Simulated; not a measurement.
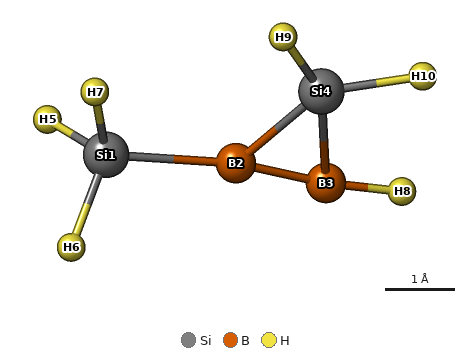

**Figure 1.** The input geometry (ball-and-stick view, seen at a tilt; atoms are numbered from 1 in the order of the input). Bond lengths as drawn: B–B 1.49 Å, B–H 1.18 Å, B–Si 1.92 to 2.15 Å and H–Si 1.48 to 1.49 Å.

## Molecular dynamics, with input and output: B2Si2H6 (part 1 of 2)

The run: molecular dynamics of B2Si2H6, SMILES [SiH3]B1B[SiH2]1. Method and program: RKS BLYP-d4/def2-SVP.

The geometry comes from this level: PBE0-D4/def2-TZVP. Figures and captions count atoms from 1; the log counts them from 0 in places.

Input
```yaml
crystal:
  periodic: [false, false, false]
  atoms:
    - {symbol: Si, position_ang: [-1.267091, 1.070151, -0.762586]}
    - {symbol: B, position_ang: [-0.359864, -0.547522, -0.083896]}
    - {symbol: B, position_ang: [0.062214, -1.919774, 0.327812]}
    - {symbol: Si, position_ang: [1.376451, -0.249878, 0.674603]}
    - {symbol: H, position_ang: [-1.566207, 0.925113, -2.213262]}
    - {symbol: H, position_ang: [-2.550857, 1.283823, -0.040538]}
    - {symbol: H, position_ang: [-0.433967, 2.291465, -0.586596]}
    - {symbol: H, position_ang: [0.539275, -2.929684, 0.708976]}
    - {symbol: H, position_ang: [1.876657, 1.148152, 0.684126]}
    - {symbol: H, position_ang: [2.406291, -1.122946, 1.294163]}
basis:
  gaussian: {orbitals: def2-SVP}
hamiltonian: {xc: {name: BLYP}, dispersion: d4}
md: {timestep: 1 fs, n_steps: 20, ensemble: nvt_nose_hoover, temperature: 1000, initial_velocities: maxwell_boltzmann, seed: 185}
```

Run on 2 threads of Arm Neoverse N1, 23 GiB of memory available, shared host.

Launch command:
```bash
dft run in.yaml --threads 2 --pin off --events-out ev --progress --plain --max-ram 4352MiB
```

Log
```
Functional definition: BLYP
  name "BLYP"
  cite "Becke, Phys. Rev. A 38, 3098 (1988) doi:10.1103/PhysRevA.38.3098"
  cite "Lee, Yang & Parr, Phys. Rev. B 37, 785 (1988) doi:10.1103/PhysRevB.37.785"
  parameter beta = 0.0042
  parameter a = 0.04918
  parameter b = 0.132
  parameter c = 0.2533
  parameter d = 0.349
  exchange = b88_x(beta = beta)
  correlation = lyp_c(a = a, b = b, c = c, d = d)
1048 factors; their error is unknown
mean field evaluation 1: about -17187.4333 eV, gradient 4.4e1 eV
mean field evaluation 2: about -17157.3185 eV, gradient 9.1e1 eV
mean field evaluation 4: about -17194.2693 eV, gradient 1.6e1 eV
mean field evaluation 8: about -17195.4109 eV, gradient 3.0e-1 eV
mean field evaluation 16: about -17195.3382 eV, gradient 3.7e-5 eV
mean field -17195.33822779 eV, -631.9170244524 hartree, gradient 3.7e-5 eV, S^2 0.000000; 0 other end points of the search recorded, 0 dependent functions left out
the calculation of the forces begins
reference -17195.33859357 eV, -631.9170378945 hartree; 22, 22 occupied and 72, 72 virtual orbitals, 1048 factors
md step     0: t =     0.00 fs  T =  1000.0 K  F+E_penalty+E_count = -17195.82148744 eV  E_kin = 1.034080 eV  conserved = -17194.78740745 eV  (27 SCF iters)
these checks for a lower state are left out or cut short: starts, cluster_reference, orbital_swaps, neighbouring_geometries, increment
1048 factors; their error is unknown
mean field -17195.28755183 eV, -631.9151621452 hartree, gradient 1.2e-5 eV, S^2 0.000000; 0 other end points of the search recorded, 0 dependent functions left out
[... from here on the field's lines of each further geometry are left out, up to the last ...]
md step     1: t =     1.00 fs  T =   953.5 K  F+E_penalty+E_count = -17195.76960212 eV  E_kin = 0.985973 eV  conserved = -17194.78362981 eV  (29 SCF iters, 5 dispersion substeps)
md step     2: t =     2.00 fs  T =   883.9 K  F+E_penalty+E_count = -17195.69448492 eV  E_kin = 0.913992 eV  conserved = -17194.78050487 eV  (29 SCF iters, 5 dispersion substeps)
md step     3: t =     3.00 fs  T =   829.5 K  F+E_penalty+E_count = -17195.63937083 eV  E_kin = 0.857736 eV  conserved = -17194.78167662 eV  (30 SCF iters, 5 dispersion substeps)
md step     4: t =     4.00 fs  T =   780.5 K  F+E_penalty+E_count = -17195.59131203 eV  E_kin = 0.807151 eV  conserved = -17194.78425887 eV  (30 SCF iters, 5 dispersion substeps)
md step     5: t =     5.00 fs  T =   707.7 K  F+E_penalty+E_count = -17195.51630469 eV  E_kin = 0.731829 eV  conserved = -17194.78465915 eV  (30 SCF iters, 5 dispersion substeps)
md step     6: t =     6.00 fs  T =   605.6 K  F+E_penalty+E_count = -17195.40896800 eV  E_kin = 0.626270 eV  conserved = -17194.78299764 eV  (30 SCF iters, 5 dispersion substeps)
md step     7: t =     7.00 fs  T =   496.9 K  F+E_penalty+E_count = -17195.29429754 eV  E_kin = 0.513862 eV  conserved = -17194.78087657 eV  (30 SCF iters, 5 dispersion substeps)
md step     8: t =     8.00 fs  T =   412.0 K  F+E_penalty+E_count = -17195.20487466 eV  E_kin = 0.425993 eV  conserved = -17194.77948611 eV  (30 SCF iters, 5 dispersion substeps)
md step     9: t =     9.00 fs  T =   370.8 K  F+E_penalty+E_count = -17195.16201570 eV  E_kin = 0.383386 eV  conserved = -17194.77942351 eV  (30 SCF iters, 5 dispersion substeps)
md step    10: t =    10.00 fs  T =   373.7 K  F+E_penalty+E_count = -17195.16623619 eV  E_kin = 0.386456 eV  conserved = -17194.78080174 eV  (30 SCF iters, 5 dispersion substeps)
md step    11: t =    11.00 fs  T =   401.0 K  F+E_penalty+E_count = -17195.19626277 eV  E_kin = 0.414640 eV  conserved = -17194.78293245 eV  (30 SCF iters, 5 dispersion substeps)
md step    12: t =    12.00 fs  T =   424.8 K  F+E_penalty+E_count = -17195.22149226 eV  E_kin = 0.439259 eV  conserved = -17194.78390209 eV  (30 SCF iters, 5 dispersion substeps)
md step    13: t =    13.00 fs  T =   436.7 K  F+E_penalty+E_count = -17195.23141612 eV  E_kin = 0.451549 eV  conserved = -17194.78196145 eV  (30 SCF iters, 5 dispersion substeps)
md step    14: t =    14.00 fs  T =   464.0 K  F+E_penalty+E_count = -17195.25672059 eV  E_kin = 0.479773 eV  conserved = -17194.77953992 eV  (30 SCF iters, 5 dispersion substeps)
md step    15: t =    15.00 fs  T =   534.2 K  F+E_penalty+E_count = -17195.33062413 eV  E_kin = 0.552432 eV  conserved = -17194.78139360 eV  (30 SCF iters, 5 dispersion substeps)
md step    16: t =    16.00 fs  T =   623.6 K  F+E_penalty+E_count = -17195.42633621 eV  E_kin = 0.644887 eV  conserved = -17194.78541194 eV  (30 SCF iters, 5 dispersion substeps)
md step    17: t =    17.00 fs  T =   680.9 K  F+E_penalty+E_count = -17195.48558959 eV  E_kin = 0.704077 eV  conserved = -17194.78638630 eV  (30 SCF iters, 5 dispersion substeps)
md step    18: t =    18.00 fs  T =   688.6 K  F+E_penalty+E_count = -17195.49067284 eV  E_kin = 0.712038 eV  conserved = -17194.78451234 eV  (29 SCF iters, 5 dispersion substeps)
md step    19: t =    19.00 fs  T =   668.8 K  F+E_penalty+E_count = -17195.46724869 eV  E_kin = 0.691547 eV  conserved = -17194.78261876 eV  (31 SCF iters, 5 dispersion substeps)
the calculation of the forces begins
reference -17194.95875771 eV, -631.9030791840 hartree; 22, 22 occupied and 72, 72 virtual orbitals, 1048 factors
1048 factors; their error is unknown
mean field evaluation 192: about -17194.9584 eV, gradient 5.8e-4 eV
mean field -17194.95837727 eV, -631.9030652032 hartree, gradient 1.0e-5 eV, S^2 0.000000; 1 other end points of the search recorded, 0 dependent functions left out
the calculation of the forces begins
reference -17194.95875771 eV, -631.9030791840 hartree; 22, 22 occupied and 72, 72 virtual orbitals, 1048 factors
md step    20: t =    20.00 fs  T =   648.4 K  F+E_penalty+E_count = -17195.44442445 eV  E_kin = 0.670481 eV  conserved = -17194.78191752 eV  (29 SCF iters, 5 dispersion substeps)
```

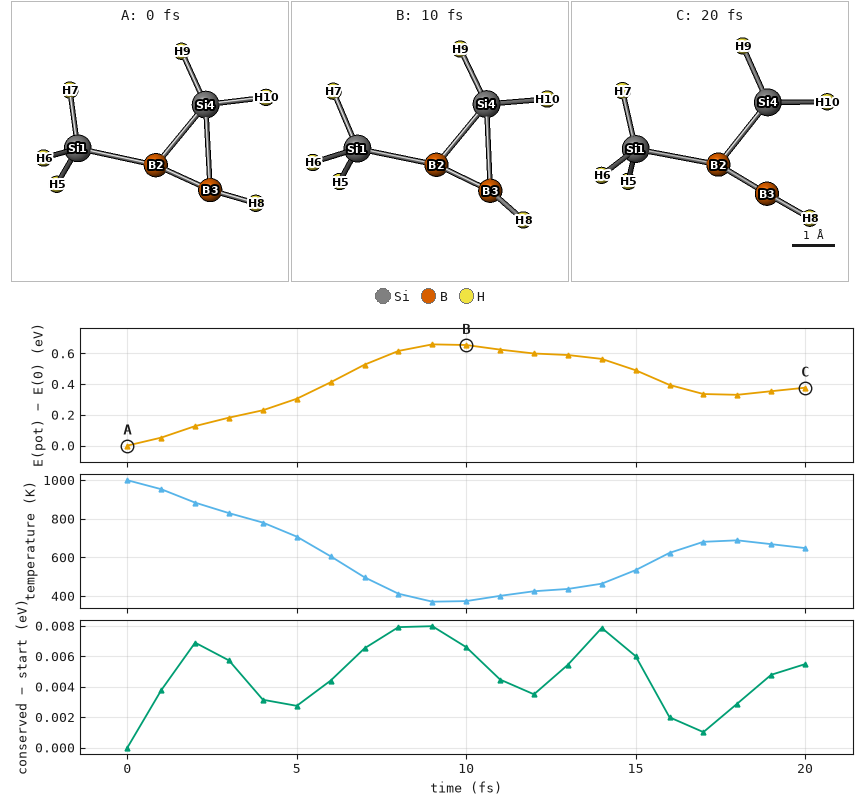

**Figure 2.** Frames of the molecular dynamics (ball-and-stick, seen at a tilt) above the curves, on which the letters mark them. The trajectory kept here has 21 frames over 20 fs. The temperature starts at 1000 K, ranges from 371 to 1000 K and averages 540 K over the second half. The potential energy ends 0.377 eV above its first value. The conserved quantity stays within 0.008 eV. After an unweighted best fit of the last frame on the first, the root-mean-square displacement is 0.36 Å, and H10 has moved furthest (0.74 Å).

```
Total energy: -17195.44480488 eV, -631.9209410883 hartree
Atom 0 at    -1.320985     1.086452    -0.758216 Å, force     0.607289    -1.376525     0.144513 eV/Å
Atom 1 at    -0.224984    -0.554249    -0.198927 Å, force    -0.241029     0.813383     0.151077 eV/Å
Atom 2 at    -0.097161    -1.951161     0.381527 Å, force    -0.052963    -1.965264     0.812201 eV/Å
Atom 3 at     1.452612    -0.235078     0.705876 Å, force     0.398299    -0.248326    -0.539979 eV/Å
Atom 4 at    -1.263282     0.815543    -2.208294 Å, force    -0.090260     0.253507    -0.627447 eV/Å
Atom 5 at    -2.744779     1.017799    -0.365039 Å, force    -0.330869     0.163621     0.249629 eV/Å
Atom 6 at    -0.671956     2.375076    -0.451062 Å, force     0.080654     0.386901     0.152247 eV/Å
Atom 7 at     0.057672    -3.154479     0.858820 Å, force     0.013324     1.758369    -0.751135 eV/Å
Atom 8 at     1.816851     1.190555     1.021432 Å, force     0.078461    -0.030347     0.072175 eV/Å
Atom 9 at     2.718948    -1.106390     0.655485 Å, force    -0.462904     0.244682     0.336719 eV/Å
Dipole moment:     0.182114     0.015107     0.175628 e Å
```

Trajectory as extended XYZ (Å, eV, eV/Å), 21 frames, from step=0 to step=20
```
10
Properties=species:S:1:pos:R:3:forces:R:3 step=0 time_fs=0.0 energy=-17195.82149 temperature=1000.0
Si   -1.2671    1.0702   -0.7626   -0.0017  -0.0589   0.0078
B    -0.3599   -0.5475   -0.0839   -0.3373   0.2979  -0.2038
B     0.0622   -1.9198    0.3278   -0.1453  -0.3822  -0.0066
Si    1.3765   -0.2499    0.6746    0.2492   0.0973   0.1016
H    -1.5662    0.9251   -2.2133   -0.0648  -0.0065  -0.2590
H    -2.5509    1.2838   -0.0405   -0.2342   0.0549   0.1151
H    -0.4340    2.2915   -0.5866    0.1253   0.2112   0.0226
H     0.5393   -2.9297    0.7090    0.1234  -0.3525   0.1129
H     1.8767    1.1482    0.6841    0.0982   0.2518   0.0049
H     2.4063   -1.1229    1.2942    0.1872  -0.1128   0.1045
10
Properties=species:S:1:pos:R:3:forces:R:3 step=1 time_fs=1.0 energy=-17195.76960 temperature=953.5
Si   -1.2687    1.0691   -0.7605    0.0675  -0.1855  -0.0117
B    -0.3526   -0.5471   -0.0897   -0.2995   0.1839  -0.1713
B     0.0650   -1.9218    0.3304   -0.6794   0.4933  -0.3038
Si    1.3776   -0.2496    0.6760    0.4736  -0.0329   0.1693
H    -1.5447    0.9379   -2.2025   -0.1201  -0.1030  -0.5314
H    -2.5517    1.3031   -0.0772   -0.4973   0.0021   0.2901
H    -0.4895    2.3076   -0.6062    0.4026   0.4302   0.1257
H     0.4468   -2.9337    0.7206    0.5422  -1.0734   0.3828
H     1.8680    1.1497    0.6941    0.1226   0.2814   0.0199
H     2.4460   -1.1289    1.2555   -0.0122   0.0039   0.0305
10
Properties=species:S:1:pos:R:3:forces:R:3 step=2 time_fs=2.0 energy=-17195.69448 temperature=883.9
Si   -1.2702    1.0680   -0.7585    0.1022  -0.2193  -0.0425
B    -0.3456   -0.5466   -0.0958   -0.2555   0.1016  -0.1462
B     0.0672   -1.9234    0.3328   -0.9622   0.9134  -0.4393
Si    1.3789   -0.2494    0.6775    0.7249  -0.1241   0.2290
H    -1.5243    0.9498   -2.1968   -0.1499  -0.1861  -0.7121
H    -2.5574    1.3224   -0.1110   -0.6724  -0.0623   0.4050
H    -0.5411    2.3279   -0.6246    0.5984   0.5559   0.2080
H     0.3595   -2.9479    0.7358    0.7079  -1.3714   0.4963
H     1.8604    1.1540    0.7043    0.1291   0.2607   0.0344
H     2.4856   -1.1349    1.2170   -0.2225   0.1315  -0.0328
10
Properties=species:S:1:pos:R:3:forces:R:3 step=3 time_fs=3.0 energy=-17195.63937 temperature=829.5
Si   -1.2717    1.0669   -0.7564    0.0706  -0.1017  -0.1114
B    -0.3388   -0.5460   -0.1019   -0.2174   0.0685  -0.1306
B     0.0685   -1.9242    0.3348   -1.0367   0.6524  -0.3188
Si    1.3805   -0.2492    0.6791    0.9680  -0.1567   0.2669
H    -1.5054    0.9598   -2.1979   -0.1501  -0.2484  -0.7515
H    -2.5695    1.3412   -0.1410   -0.7084  -0.1461   0.4414
H    -0.5870    2.3536   -0.6410    0.6885   0.5313   0.2657
H     0.2790   -2.9753    0.7558    0.6797  -1.0372   0.3636
H     1.8542    1.1608    0.7148    0.1181   0.1935   0.0471
H     2.5231   -1.1396    1.1783   -0.4124   0.2445  -0.0723
10
Properties=species:S:1:pos:R:3:forces:R:3 step=4 time_fs=4.0 energy=-17195.59131 temperature=780.5
Si   -1.2732    1.0657   -0.7544   -0.0423   0.1752  -0.2371
B    -0.3322   -0.5453   -0.1081   -0.1889   0.0697  -0.1205
B     0.0689   -1.9244    0.3365   -1.0606  -0.0749  -0.0137
Si    1.3824   -0.2491    0.6807    1.1732  -0.1288   0.2773
H    -1.4879    0.9675   -2.2062   -0.1256  -0.2875  -0.6382
H    -2.5883    1.3585   -0.1668   -0.5943  -0.2506   0.4045
H    -0.6263    2.3843   -0.6549    0.6823   0.3485   0.3015
H     0.2050   -3.0126    0.7793    0.6224  -0.2706   0.0533
H     1.8490    1.1695    0.7257    0.0937   0.0930   0.0568
H     2.5566   -1.1419    1.1389   -0.5598   0.3258  -0.0840
10
Properties=species:S:1:pos:R:3:forces:R:3 step=5 time_fs=5.0 energy=-17195.51631 temperature=707.7
Si   -1.2747    1.0645   -0.7525   -0.2248   0.5597  -0.4176
B    -0.3258   -0.5445   -0.1145   -0.1631   0.0751  -0.1088
B     0.0684   -1.9247    0.3381   -1.1384  -0.8575   0.3216
Si    1.3847   -0.2490    0.6825    1.3181  -0.0511   0.2600
H    -1.4716    0.9724   -2.2207   -0.0874  -0.3051  -0.4045
H    -2.6129    1.3734   -0.1887   -0.3644  -0.3672   0.3193
H    -0.6591    2.4183   -0.6658    0.6138   0.0534   0.3222
H     0.1370   -3.0525    0.8032    0.6359   0.5484  -0.2862
H     1.8448    1.1790    0.7372    0.0620  -0.0220   0.0635
H     2.5848   -1.1411    1.0986   -0.6518   0.3663  -0.0694
```

Timing: the run behind this (10 atoms in its input) took 54 s of wall time on 2 threads of Arm Neoverse N1. The machine was shared, and the program was a development build.
